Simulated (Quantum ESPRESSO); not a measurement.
# Band structure of PbS

Galena (PbS) (space group Fm3̄m, No. 225), with a = 5.931 Å. The bands below were calculated in Quantum ESPRESSO with the PBE functional (a plane-wave cutoff of 1034 eV). Dots are the computed points. Zero is the top of the valence band.

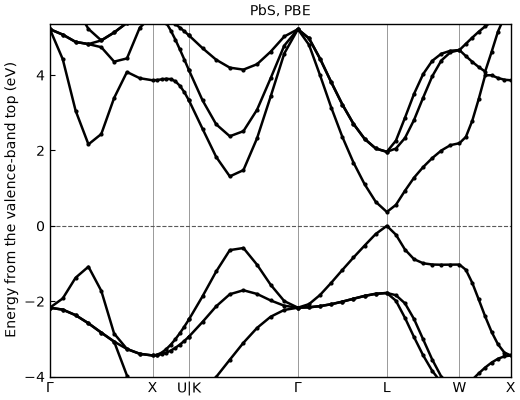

Both band edges lie at L on this path. The smallest gap on the path, 0.37 eV, is a vertical one to within 0.01 eV. No spin–orbit coupling is included, which for Pb changes the bands noticeably.

```
point  highest filled (eV)  lowest empty (eV)  difference (eV)
    Γ                −2.17               5.22             7.39
    X                −3.44               3.86             7.30
    U                −2.48               3.33             5.81
    K                −2.48               3.33             5.81
    L                 0.00               0.37             0.37
    W                −1.03               2.19             3.22
```

Wall times in the study that this comes from, which may hold more runs than are used here (Quantum ESPRESSO's pw.x, PBE, PbS, 2 atoms, cutoff 76 Ry), all on 4 MPI ranks of Arm Neoverse V1, shared host:

| run | k-mesh | wall time |
| --- | --- | --- |
| SCF | 6×6×6 | 7.2 s |
| bands at fixed density | – | 6.3 s |

Each time is that of one step. Some steps read the files of earlier runs, which need not all be listed here.

[This study's Quantum ESPRESSO runs used version 7.5.]
